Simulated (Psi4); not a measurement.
# C4H6 (SMILES C1=CCC1) at revPBE/def2-SVP

Aim: the vertical ionisation energy of C4H6 at revPBE/def2-SVP, from 2 runs. 

The results are computed with Psi4 1.11.

1 further run of the same task is left out (set aside as unsound or not needed).

**Experimental background.**

NIST CCCBDB quotes, for the gas: dipole moment 0.13 D.

The runs below are set against these values where they give the same quantity.

### Step 1. The system as given

The species is C4H6 (10 atoms), meant as a singlet with charge 0. As SMILES, `C1=CCC1`. The coordinates come from a PBE0-D4/def2-TZVP relaxation.

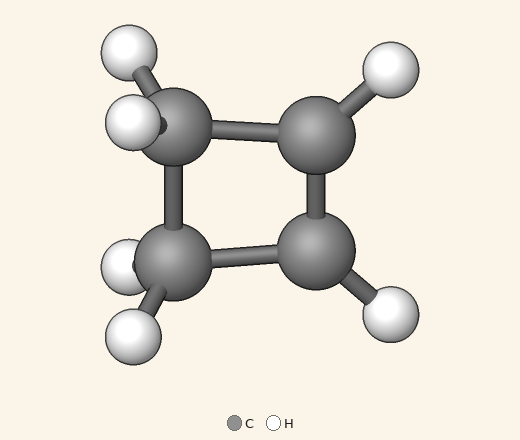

Viewed from a chosen angle; carbon grey, hydrogen white.

### Step 2. A single-point energy at revPBE/def2-SVP

File input.json:

```json
{
 "schema_name": "qcschema_input",
 "schema_version": 1,
 "molecule": {
  "schema_name": "qcschema_molecule",
  "schema_version": 2,
  "symbols": ["C", "C", "C", "C", "H", "H", "H", "H", "H", "H"],
  "geometry": [-0.62360962, 1.90956825, -0.73019017, -2.06925011, 0.23016864, 0.47167564, 0.0296687, -1.67089584, 0.78442531, 1.71832797, 0.29101782, -0.6196412, -0.97585457, 3.76962567, -1.51348165, -4.03928959, 0.21070446, 1.03368019, -0.22449946, -3.46462388, -0.20919268, 0.59998804, -2.07095086, 2.72989836, 3.2830212, 1.04615238, 0.4988877, 2.45853369, -0.34770961, -2.44020334],
  "molecular_charge": 0,
  "molecular_multiplicity": 1,
  "fix_symmetry": "c1",
  "fix_com": true,
  "fix_orientation": true
 },
 "driver": "energy",
 "model": {
  "method": "revpbe",
  "basis": "def2-SVP"
 },
 "keywords": {
  "puream": true,
  "e_convergence": 1e-09,
  "d_convergence": 1e-08,
  "scf_type": "pk",
  "dft_radial_points": 99,
  "dft_spherical_points": 590
 }
}
```

Command:

```console
$ psi4 --qcschema input.json -n 1 --memory 1600MB
```

stdout:

```text
[...]
  Running in c1 symmetry.
[...]
  Nuclear repulsion =  113.694935762293468
[...]
  Multiplicity = 1
[...]
  Nalpha       = 15
  Nbeta        = 15
[...]
    Number of basis functions: 86
[...]
   @RKS iter   1:  -155.36853615649238    1.57175e-01   1.00825e-02 DIIS/ADIIS
[...]
   @RKS iter  11:  -155.81707529447391   -1.70530e-12   2.10622e-09 DIIS
[...]
    Orbital Energies [Eh]
    ---------------------
    Doubly Occupied:
       1A     -9.906071     2A     -9.905972     3A     -9.900724
       4A     -9.900194     5A     -0.779662     6A     -0.583522
       7A     -0.573107     8A     -0.452507     9A     -0.447164
      10A     -0.409071    11A     -0.336839    12A     -0.314703
      13A     -0.286701    14A     -0.275826    15A     -0.218051
[...]
  @RKS Final Energy:  -155.81707529447391
   => Energetics <=
    Nuclear Repulsion Energy =            113.6949357622934684
    One-Electron Energy =                -433.2099915734425508
    Two-Electron Energy =                 187.5618253856383149
    DFT Exchange-Correlation Energy =     -23.8638448689631666
    Empirical Dispersion Energy =           0.0000000000000000
    VV10 Nonlocal Energy =                  0.0000000000000000
    Total Energy =                       -155.8170752944739093
[...]
 Multipole Moments:
 ------------------------------------------------------------------------------------
     Multipole            Electronic (a.u.)      Nuclear  (a.u.)        Total (a.u.)
 ------------------------------------------------------------------------------------
 L = 1.  Multiply by 2.5417464519 to convert [e a0] to [Debye]
 Dipole X            :          4.6275528           -4.5672790            0.0602738
 Dipole Y            :         -3.7501294            3.7023514           -0.0477780
 Dipole Z            :          0.4685527           -0.4627939            0.0057588
 Magnitude           :                                                    0.0771286
[...]
```

The result, in JSON:

```text
{
 "driver": "energy",
 "model": {
  "method": "revpbe",
  "basis": "def2-SVP"
 },
 "success": true,
 "return_result": -155.8170752944739,
 "properties": {
  "calcinfo_nbasis": 86,
  "calcinfo_nmo": 86,
  "calcinfo_nalpha": 15,
  "calcinfo_nbeta": 15,
  "calcinfo_natom": 10,
  "nuclear_repulsion_energy": 113.69493576229347,
  "return_energy": -155.8170752944739,
  "scf_one_electron_energy": -433.20999157344255,
  "scf_two_electron_energy": 187.56182538563831,
  "scf_xc_energy": -23.863844868963167,
  "scf_dipole_moment": [0.06027376446581911, -0.04777797378526172, 0.005758755368300061],
  "scf_total_energy": -155.8170752944739,
  "scf_iterations": 11
 }
}
```

It took 29 s on 1 thread of Intel Xeon Platinum 8375C at 2.90GHz (Ice Lake), shared host; peak memory 0.98 GiB.

### Step 3. The doublet cation, same level

File calc.inp:

```
memory 1600 MB

molecule molecule1 {
  1 2
  C     -0.62360962     1.90956825    -0.73019017
  C     -2.06925011     0.23016864     0.47167564
  C      0.02966870    -1.67089584     0.78442531
  C      1.71832797     0.29101782    -0.61964120
  H     -0.97585457     3.76962567    -1.51348165
  H     -4.03928959     0.21070446     1.03368019
  H     -0.22449946    -3.46462388    -0.20919268
  H      0.59998804    -2.07095086     2.72989836
  H      3.28302120     1.04615238     0.49888770
  H      2.45853369    -0.34770961    -2.44020334
  units au
  symmetry c1
  no_reorient
  no_com
}

set globals {
  basis                def2-SVP
  reference            uks
  puream               true
  e_convergence        1e-09
  d_convergence        1e-08
  scf_type             pk
  dft_radial_points    99
  dft_spherical_points 590
  maxiter              100
}

energy_value, wavefunction = energy("revpbe", return_wfn=True)
oeprop(wavefunction, "MAYER_INDICES", "QUADRUPOLE", "DIPOLE", title="REVPBE")
print_variables()
```

Command:

```console
$ psi4 calc.inp calc.out -n 1
```

calc.out:

```text
[...]
  Running in c1 symmetry.
[...]
  Nuclear repulsion =  113.694935762293468
[...]
  Multiplicity = 2
[...]
  Nalpha       = 15
  Nbeta        = 14
[...]
    Number of basis functions: 86
[...]
   @UKS iter   1:  -155.22369634834752    3.02015e-01   7.70564e-03 ADIIS/DIIS
[...]
   @UKS iter  12:  -155.47218655994274   -5.02780e-11   8.63534e-09 DIIS
[...]
   @S^2 Observed:                7.527663215E-01
[...]
    Orbital Energies [Eh]
    ---------------------
    Alpha Occupied:
       1A    -10.211363     2A    -10.210854     3A    -10.145612
       4A    -10.145510     5A     -1.067943     6A     -0.853967
       7A     -0.828733     8A     -0.708447     9A     -0.708413
      10A     -0.663386    11A     -0.612571    12A     -0.553425
      13A     -0.534620    14A     -0.533141    15A     -0.518174
    Alpha Virtual:
      16A     -0.309625    17A     -0.138410    18A     -0.130572
      19A     -0.115800    20A     -0.112779    21A     -0.091937
      22A     -0.082958    23A     -0.058654    24A     -0.027525
      25A      0.014831    26A      0.088282    27A      0.136639
[...]
  @UKS Final Energy:  -155.47218655994274
   => Energetics <=
    Nuclear Repulsion Energy =            113.6949357622934684
    One-Electron Energy =                -425.3335000637094936
    Two-Electron Energy =                 179.7314547192303280
    DFT Exchange-Correlation Energy =     -23.5650769777570552
    Empirical Dispersion Energy =           0.0000000000000000
    VV10 Nonlocal Energy =                  0.0000000000000000
    Total Energy =                       -155.4721865599427417
[...]
 Multipole Moments:
 ------------------------------------------------------------------------------------
     Multipole            Electronic (a.u.)      Nuclear  (a.u.)        Total (a.u.)
 ------------------------------------------------------------------------------------
 L = 1.  Multiply by 2.5417464519 to convert [e a0] to [Debye]
 Dipole X            :          4.1460822           -4.5672790           -0.4211969
 Dipole Y            :         -3.3657386            3.7023514            0.3366127
 Dipole Z            :          0.4217107           -0.4627939           -0.0410832
 Magnitude           :                                                    0.5407428
 L = 2.  Multiply by 1.3450342976 to convert [e a0^2] to [Debye ang]
 Quadrupole XX       :        -92.2199060           80.2464516          -11.9734544
 Quadrupole XY       :          8.9386813           -9.7144228           -0.7757416
[...]
```

Wall time 48 s (1 thread of Intel Xeon Platinum 8375C at 2.90GHz (Ice Lake), shared host); peak memory 0.98 GiB.

### Step 4. Summary of results

Level: revPBE/def2-SVP.

| quantity | value |
| --- | --- |
| singlet C4H6: total energy | -155.81708 Eh |
| singlet C4H6: dipole moment | 0.20 D |
| singlet C4H6: HOMO energy | -5.93 eV |
| singlet C4H6: LUMO energy | -0.33 eV |
| singlet C4H6: HOMO–LUMO gap | 5.61 eV |
| doublet cation: total energy | -155.47219 Eh |
| doublet cation: HOMO energy (highest over α and β) | -14.10 eV |
| doublet cation: LUMO energy (lowest over α and β) | -12.77 eV |
| doublet cation: ⟨S²⟩ | 0.753 |
| vertical ionisation energy (to the doublet cation) | 9.385 eV |

**Reading.** The vertical ionisation energy comes to 9.38 eV (906 kJ/mol). The negative HOMO energy of the first species, 5.93 eV, lies 3.45 eV below that difference. At revPBE/def2-SVP: The measured dipole moment is 0.13 D (NIST CCCBDB); the computed value is 0.07 D (51 %) too high.
